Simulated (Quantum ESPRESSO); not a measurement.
# The valence band of H3CF as photoemission sees it, part 4 of 8

Wanted: projected DOS of H3CF, weighted into photoemission and X-ray emission spectra, at several levels of theory.

Quantum ESPRESSO 7.5; DFT, PBE, plane waves, ultrasoft GBRV pseudopotentials, scalar-relativistic (the session's first sound run).

So far. Step 2 (The base run: self-consistent run): At this level the gap is 7.18 eV on the k-mesh of the self-consistent run, which can miss the band edges.

## (5) The base run: bands

The bands are solved at chosen points on the fixed potential.

Contents of bands.in:

```
&control
  calculation = 'bands'
  prefix = 'pes'
  outdir = './tmp'
  pseudo_dir = './pp'
  verbosity = 'high'
/
&system
  ibrav = 0
  nat = 20
  ntyp = 3
  ecutwfc = 40.0
  ecutrho = 200.0
  occupations = 'smearing'
  nbnd = 68
  smearing = 'fd'
  degauss = 0.00147
/
&electrons
  conv_thr = 1.2e-07
  mixing_beta = 0.5
  electron_maxstep = 120
  diago_full_acc = .true.
/
ATOMIC_SPECIES
F 18.9984 f_pbe_v1.4.uspp.F.UPF
C 12.0110 c_pbe_v1.2.uspp.F.UPF
H 1.0080 h_pbe_v1.4.uspp.F.UPF
CELL_PARAMETERS angstrom
 3.959800000 0.000000000 0.000000000
 0.000000000 7.502300000 0.000000000
 -2.638778853 0.000000000 6.300296375
ATOMIC_POSITIONS crystal
F 0.679800000 0.689700000 0.692300000
F 0.320200000 0.189700000 0.807700000
F 0.320200000 0.310300000 0.307700000
F 0.679800000 0.810300000 0.192300000
C 0.875700000 0.849900000 0.731000000
C 0.124300000 0.349900000 0.769000000
C 0.124300000 0.150100000 0.269000000
C 0.875700000 0.650100000 0.231000000
H 0.732400000 0.940600000 0.791400000
H 0.267600000 0.440600000 0.708600000
H 0.267600000 0.059400000 0.208600000
H 0.732400000 0.559400000 0.291400000
H 0.885000000 0.901300000 0.587600000
H 0.115000000 0.401300000 0.912400000
H 0.115000000 0.098700000 0.412400000
H 0.885000000 0.598700000 0.087600000
H 0.147100000 0.828600000 0.849500000
H 0.852900000 0.328600000 0.650500000
H 0.852900000 0.171400000 0.150500000
H 0.147100000 0.671400000 0.349500000
K_POINTS crystal
55
 0.00000000 0.00000000 0.00000000 1
 0.00000000 0.08333333 0.00000000 1
 0.00000000 0.16666667 0.00000000 1
 0.00000000 0.25000000 0.00000000 1
 0.00000000 0.33333333 0.00000000 1
 0.00000000 0.41666667 0.00000000 1
 ! [... 47 more points ...]
 -0.50000000 0.08333333 0.00000000 1
 -0.50000000 0.00000000 0.00000000 1
```

On the command line:

```sh
$ OMP_NUM_THREADS=1 mpirun -n 4 pw.x -nk 4 -in bands.in > bands.out
```

The program printed:

```text
[banner, memory and clock lines left out]
Program PWSCF v.7.5 starts

          URL

     Atomic positions and unit cell read from directory:
     ./tmp/pes.save/

     Message from routine setup:
     using ibrav=0 with symmetry is DISCOURAGED, use correct ibrav instead

     G-vector sticks info

     bravais-lattice index     =            0
     lattice parameter (alat)  =       7.4829  a.u.
     unit-cell volume          =    1263.0637 (a.u.)^3
     number of atoms/cell      =           20
     number of atomic types    =            3
     number of electrons       =        56.00
     number of Kohn-Sham states=           68
     kinetic-energy cutoff     =      40.0000  Ry
     charge density cutoff     =     200.0000  Ry
     Exchange-correlation=  SLA  PW   PBX  PBC
                           (   1   4   3   4   0   0   0)

     celldm(1)=   7.482938  celldm(2)=   0.000000  celldm(3)=   0.000000
     celldm(4)=   0.000000  celldm(5)=   0.000000  celldm(6)=   0.000000

     crystal axes: (cart. coord. in units of alat)
               a(1) = (   1.000000   0.000000   0.000000 )
               a(2) = (   0.000000   1.894616   0.000000 )
               a(3) = (  -0.666392   0.000000   1.591064 )

     reciprocal axes: (cart. coord. in units 2 pi/alat)
               b(1) = (  1.000000 -0.000000  0.418834 )
               b(2) = (  0.000000  0.527811 -0.000000 )
               b(3) = (  0.000000  0.000000  0.628510 )

     PseudoPot. # 1 for F  read from file:
     ./pp/f_pbe_v1.4.uspp.F.UPF
     Pseudo is Ultrasoft, Zval =  7.0
     Generated by new atomic code, or converted to UPF format
     Using radial grid of  799 points,  4 beta functions with:
                l(1) =   0
                l(2) =   0
                l(3) =   1
                l(4) =   1
     Q(r) pseudized with  8 coefficients,  rinner =    0.950   0.950   0.950

     PseudoPot. # 2 for C  read from file:
     ./pp/c_pbe_v1.2.uspp.F.UPF
     Pseudo is Ultrasoft + core correction, Zval =  4.0
     Generated by new atomic code, or converted to UPF format
     Using radial grid of  721 points,  4 beta functions with:
                l(1) =   0
                l(2) =   0
                l(3) =   1
                l(4) =   1
     Q(r) pseudized with  8 coefficients,  rinner =    1.100   1.100   1.100

     PseudoPot. # 3 for H  read from file:
     ./pp/h_pbe_v1.4.uspp.F.UPF
     Pseudo is Ultrasoft, Zval =  1.0
     Generated by new atomic code, or converted to UPF format
     Using radial grid of  615 points,  2 beta functions with:
                l(1) =   0
                l(2) =   0
     Q(r) pseudized with  8 coefficients,  rinner =    0.700

     atomic species   valence    mass     pseudopotential
     F                 7.00    18.99840     F ( 1.00)
     C                 4.00    12.01100     C ( 1.00)
     H                 1.00     1.00800     H ( 1.00)

      4 Sym. Ops., with inversion, found ( 2 have fractional translation)

                                    s                        frac. trans.

      isym =  1     identity

 cryst.   s( 1) = (     1          0          0      )
                  (     0          1          0      )
                  (     0          0          1      )

 cart.    s( 1) = (  1.0000000  0.0000000  0.0000000 )
                  (  0.0000000  1.0000000  0.0000000 )
                  (  0.0000000  0.0000000  1.0000000 )

      isym =  2     180 deg rotation - cart. axis [0,1,0]

 cryst.   s( 2) = (    -1          0          0      )    f =(  0.0000000 )
                  (     0          1          0      )       (  0.5000000 )
                  (     0          0         -1      )       ( -0.5000000 )

 cart.    s( 2) = ( -1.0000000  0.0000000 -0.0000000 )    f =(  0.3331960 )
                  (  0.0000000  1.0000000  0.0000000 )       (  0.9473079 )
                  (  0.0000000  0.0000000 -1.0000000 )       ( -0.7955321 )

      isym =  3     inversion

 cryst.   s( 3) = (    -1          0          0      )
                  (     0         -1          0      )
                  (     0          0         -1      )

 cart.    s( 3) = ( -1.0000000  0.0000000 -0.0000000 )
                  (  0.0000000 -1.0000000  0.0000000 )
                  (  0.0000000  0.0000000 -1.0000000 )

      isym =  4     inv. 180 deg rotation - cart. axis [0,1,0]

 cryst.   s( 4) = (     1          0          0      )    f =(  0.0000000 )
                  (     0         -1          0      )       (  0.5000000 )
                  (     0          0          1      )       ( -0.5000000 )

 cart.    s( 4) = (  1.0000000  0.0000000  0.0000000 )    f =(  0.3331960 )
                  (  0.0000000 -1.0000000  0.0000000 )       (  0.9473079 )
                  (  0.0000000  0.0000000  1.0000000 )       ( -0.7955321 )

   Cartesian axes

     site n.     atom                  positions (alat units)
         1        F      tau(   1) = (   0.2184569   1.3067166   1.1014938  )
         2        F      tau(   2) = (  -0.2180448   0.3594086   1.2851026  )
         3        F      tau(   3) = (   0.1151512   0.5878993   0.4895705  )
         4        F      tau(   4) = (   0.5516528   1.5352073   0.3059617  )
         5        C      tau(   5) = (   0.3885675   1.6102340   1.1630680  )
         6        C      tau(   6) = (  -0.3881554   0.6629261   1.2235284  )
         7        C      tau(   7) = (  -0.0549594   0.2843818   0.4279963  )
         8        C      tau(   8) = (   0.7217635   1.2316898   0.3675359  )
         9        H      tau(   9) = (   0.2050174   1.7820757   1.2591683  )
        10        H      tau(  10) = (  -0.2046053   0.8347678   1.1274282  )
        11        H      tau(  11) = (   0.1285906   0.1125402   0.3318960  )
        12        H      tau(  12) = (   0.5382134   1.0598481   0.4636361  )
        13        H      tau(  13) = (   0.4934281   1.7076173   0.9349094  )
        14        H      tau(  14) = (  -0.4930160   0.7603094   1.4516871  )
        15        H      tau(  15) = (  -0.1598200   0.1869986   0.6561549  )
        16        H      tau(  16) = (   0.8266241   1.1343065   0.1393772  )
        17        H      tau(  17) = (  -0.4190000   1.5698787   1.3516091  )
        18        H      tau(  18) = (   0.4194120   0.6225708   1.0349873  )
        19        H      tau(  19) = (   0.7526080   0.3247372   0.2394552  )
        20        H      tau(  20) = (  -0.0858040   1.2720451   0.5560770  )

   Crystallographic axes

     site n.     atom                  positions (cryst. coord.)
         1        F      tau(   1) = (  0.6798000  0.6897000  0.6923000  )
         2        F      tau(   2) = (  0.3202000  0.1897000  0.8077000  )
[...]
Computing kpt #:     8  of    14 on this pool

     Computing kpt #:     9  of    14 on this pool

     Computing kpt #:    10  of    14 on this pool

     Computing kpt #:    11  of    14 on this pool

     Computing kpt #:    12  of    14 on this pool

     Computing kpt #:    13  of    14 on this pool

     Computing kpt #:    14  of    14 on this pool

     ethr =  2.14E-10,  avg # of iterations = 29.9

     End of band structure calculation

          k = 0.0000 0.0000 0.0000 (  5411 PWs)   bands (ev):

   -24.9832 -24.9582 -24.9304 -24.9160 -12.6281 -12.3893 -12.2805 -12.1637
    -7.6155  -7.5285  -7.2623  -7.0243  -6.8487  -6.7265  -6.4627  -6.4432
    -6.3451  -6.3168  -6.2368  -6.1426  -3.8728  -3.4675  -3.2577  -3.1923
    -3.1737  -2.9175  -2.8607  -2.8007   4.6246   4.7025   4.9257   6.6762
     7.5313   7.7305   7.9880   8.0653   8.1500   8.3098   9.1137   9.5014
     9.5883   9.9649  10.5961  10.8521  11.0158  11.3734  11.5000  11.8564
    12.4792  12.9957  13.4410  13.8105  14.4336  14.7486  14.7521  14.9383
    15.1080  15.3130  15.9320  16.4242  16.7650  17.1679  17.4205  17.4461
    17.9773  18.1946  18.6557  18.7899

          k = 0.0000 0.0440 0.0000 (  5415 PWs)   bands (ev):

   -24.9828 -24.9586 -24.9301 -24.9163 -12.6227 -12.3857 -12.2869 -12.1679
    -7.6049  -7.5220  -7.2550  -7.0345  -6.8729  -6.7321  -6.4599  -6.4419
    -6.3356  -6.3134  -6.2345  -6.1434  -3.8644  -3.4698  -3.2671  -3.1975
    -3.1685  -2.9224  -2.8574  -2.8005   4.6187   4.6503   5.0095   6.6568
     7.5318   7.7057   7.9303   8.0619   8.2207   8.3443   9.1303   9.5100
     9.5960   9.9696  10.5624  10.8042  10.9941  11.3977  11.5252  11.8091
    12.4526  13.0430  13.3937  13.8546  14.4294  14.6030  14.7654  15.1181
    15.1342  15.3165  15.9720  16.4375  16.7378  17.1013  17.4622  17.4670
    17.9827  18.1145  18.7104  18.7804

          k = 0.0000 0.0880 0.0000 (  5407 PWs)   bands (ev):

[...]
17.9883  18.0166  18.6945  18.7811

          k = 0.0000 0.1320 0.0000 (  5385 PWs)   bands (ev):

[...]
17.8961  18.0667  18.5171  18.8167

          k = 0.0000 0.1759 0.0000 (  5384 PWs)   bands (ev):

[...]
17.8868  18.0890  18.2949  18.6630

          k = 0.0000 0.2199 0.0000 (  5406 PWs)   bands (ev):

[...]
17.9938  18.0827  18.1714  18.4790

          k = 0.0000 0.2639 0.0000 (  5408 PWs)   bands (ev):

[...]
18.0595  18.0595  18.2619  18.2619

          k = 0.0000 0.2639 0.0524 (  5416 PWs)   bands (ev):

[...]
18.1346  18.1346  18.2235  18.2235

          k = 0.0000 0.2639 0.1048 (  5414 PWs)   bands (ev):

[...]
18.1517  18.1517  18.2985  18.2985

          k = 0.0000 0.2639 0.1571 (  5414 PWs)   bands (ev):

[...]
18.2007  18.2007  18.5309  18.5309

          k = 0.0000 0.2639 0.2095 (  5408 PWs)   bands (ev):

[...]
18.2477  18.2477  18.9130  18.9130

          k = 0.0000 0.2639 0.2619 (  5416 PWs)   bands (ev):

[...]
18.1943  18.1943  19.2001  19.2001

          k = 0.0000 0.2639 0.3143 (  5436 PWs)   bands (ev):

[...]
18.1231  18.1231  19.1246  19.1246

          k = 0.0000 0.2199 0.3143 (  5426 PWs)   bands (ev):

[...]
18.1610  18.1610  19.0339  19.0339

          k = 0.0000 0.1759 0.3143 (  5410 PWs)   bands (ev):

[...]
18.2064  18.2064  18.9118  18.9118

          k = 0.0000 0.1320 0.3143 (  5402 PWs)   bands (ev):

[...]
18.1515  18.1515  18.8856  18.8856

          k = 0.0000 0.0880 0.3143 (  5394 PWs)   bands (ev):

[...]
k = 0.0000 0.0440 0.3143 (  5400 PWs)   bands (ev):

[...]
k = 0.0000 0.0000 0.3143 (  5392 PWs)   bands (ev):

[...]
k = 0.0000 0.0000 0.2619 (  5420 PWs)   bands (ev):

[...]
k = 0.0000 0.0000 0.2095 (  5409 PWs)   bands (ev):

[...]
k = 0.0000 0.0000 0.1571 (  5412 PWs)   bands (ev):

[...]
k = 0.0000 0.0000 0.1048 (  5416 PWs)   bands (ev):

[...]
k = 0.0000 0.0000 0.0524 (  5428 PWs)   bands (ev):

[...]
k = 0.0000 0.0000 0.0000 (  5411 PWs)   bands (ev):

[...]
k =-0.0833 0.0000 0.0175 (  5410 PWs)   bands (ev):

[...]
k =-0.1667 0.0000 0.0349 (  5401 PWs)   bands (ev):

[...]
k =-0.2500 0.0000 0.0524 (  5390 PWs)   bands (ev):

[...]
k =-0.3333 0.0000 0.0699 (  5405 PWs)   bands (ev):

[...]
k =-0.4167 0.0000 0.0874 (  5389 PWs)   bands (ev):

[...]
k =-0.5000 0.0000 0.1048 (  5402 PWs)   bands (ev):

[...]
k =-0.5000 0.0440 0.1048 (  5392 PWs)   bands (ev):

[...]
k =-0.5000 0.0880 0.1048 (  5394 PWs)   bands (ev):

[...]
k =-0.5000 0.1320 0.1048 (  5382 PWs)   bands (ev):

[...]
k =-0.5000 0.1759 0.1048 (  5386 PWs)   bands (ev):

[...]
k =-0.5000 0.2199 0.1048 (  5378 PWs)   bands (ev):

[...]
k =-0.5000 0.2639 0.1048 (  5372 PWs)   bands (ev):

[...]
k =-0.4167 0.2639 0.0874 (  5386 PWs)   bands (ev):

[...]
k =-0.3333 0.2639 0.0699 (  5386 PWs)   bands (ev):

[...]
k =-0.2500 0.2639 0.0524 (  5404 PWs)   bands (ev):

[...]
k =-0.1667 0.2639 0.0349 (  5408 PWs)   bands (ev):

[...]
k =-0.0833 0.2639 0.0175 (  5412 PWs)   bands (ev):

[...]
k = 0.0000 0.2639 0.0000 (  5408 PWs)   bands (ev):

[...]
k =-0.0833 0.2639-0.0349 (  5410 PWs)   bands (ev):

[...]
k =-0.1667 0.2639-0.0698 (  5398 PWs)   bands (ev):

[...]
k =-0.2500 0.2639-0.1047 (  5398 PWs)   bands (ev):

[...]
k =-0.3333 0.2639-0.1396 (  5382 PWs)   bands (ev):

[...]
k =-0.4167 0.2639-0.1745 (  5364 PWs)   bands (ev):

[...]
18.7215  18.7215  19.4449  19.4449

          k =-0.5000 0.2639-0.2094 (  5364 PWs)   bands (ev):

[...]
18.6931  18.6931  19.4848  19.4848

          k =-0.5000 0.2199-0.2094 (  5364 PWs)   bands (ev):

[...]
18.5361  18.9180  19.3488  19.5539

          k =-0.5000 0.1759-0.2094 (  5368 PWs)   bands (ev):

[...]
18.4881  19.1546  19.2822  19.5537

          k =-0.5000 0.1320-0.2094 (  5366 PWs)   bands (ev):

[...]
18.5748  19.1577  19.3360  19.6940

          k =-0.5000 0.0880-0.2094 (  5384 PWs)   bands (ev):

[...]
18.7505  19.0125  19.4455  19.5495

          k =-0.5000 0.0440-0.2094 (  5378 PWs)   bands (ev):

[...]
18.8201  19.0299  19.3259  19.5169

          k =-0.5000 0.0000-0.2094 (  5376 PWs)   bands (ev):

   -24.9497 -24.9480 -24.9241 -24.9188 -12.3914 -12.3299 -12.2973 -12.2276
    -7.3817  -7.3755  -7.3449  -7.3392  -7.0398  -6.8049  -6.6769  -6.6673
    -6.5160  -6.4724  -6.3042  -6.2702  -3.7039  -3.4309  -3.4101  -3.1274
    -3.0748  -2.9936  -2.9513  -2.9269   4.9101   5.3236   6.3042   6.5899
     6.6003   7.6812   7.8431   8.1598   8.4285   8.4724   8.6296   8.6577
     9.1890   9.2362   9.8791  10.0107  11.3243  11.7250  11.9147  11.9894
    13.6007  13.7682  14.0600  14.1861  14.2027  14.3550  14.9879  15.1580
    15.8786  15.8886  16.1978  16.5583  17.3821  17.5183  17.9741  18.3641
    18.7578  19.2440  19.2816  19.2869

     XML data file, pseudopotentials, collected wavefunctions

                                        0.00s GPU  (     439 calls)

[... further rows ...]
```

The job ended after 42 s (4 MPI ranks of Intel Xeon Platinum 8488C (Sapphire Rapids), shared host; 2.8 min of CPU time).

This step gave:

- gap on the path: 7.226 eV
- least direct gap on the path: 7.275 eV
- valence top on path: 2.00e-4 eV

Electronic bands along the path, in eV, zero at the valence-band maximum; v1 is the highest filled band, c1 the lowest empty one:

```tsv
point	v4	v3	v2	v1
Γ	-0.37	-0.12	-0.06	0.00
Z	-0.25	-0.25	-0.01	-0.01
D	-0.35	-0.35	-0.30	-0.30
B	-0.34	-0.34	-0.21	-0.21
Γ	-0.37	-0.12	-0.06	0.00
A	-0.34	-0.34	-0.22	-0.22
E	-0.29	-0.29	-0.23	-0.23
Z	-0.25	-0.25	-0.01	-0.01
C2	-0.21	-0.21	-0.07	-0.07
Y2	-0.28	-0.19	-0.15	-0.13
```

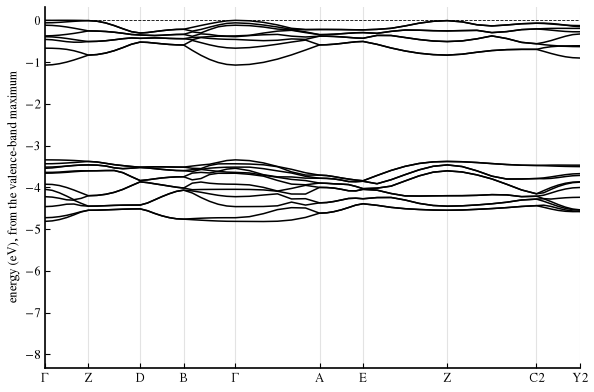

Electronic bands along the path.

At this level the gap is 7.23 eV on the path.

(Continued in part 5 of 8.)

[Logs are printed without paths, hosts, clocks, repeated set-up lines and the standing remarks that a program may print on its own settings, such as how far it seeks lower states.]

[Hosts, paths, dates, database ids (printed as entryN), source tags and the programs' standing remarks are cut or masked in the printed files.]

[Maps of the electrostatic potential energy from the unnamed code leave out the sawtooth potential of an applied field or a dipole correction, so their vacuum need not be flat; work functions include it.]

[Peak lists hold at most the 14 tallest peaks of each spectrum; further lines can be left out.]
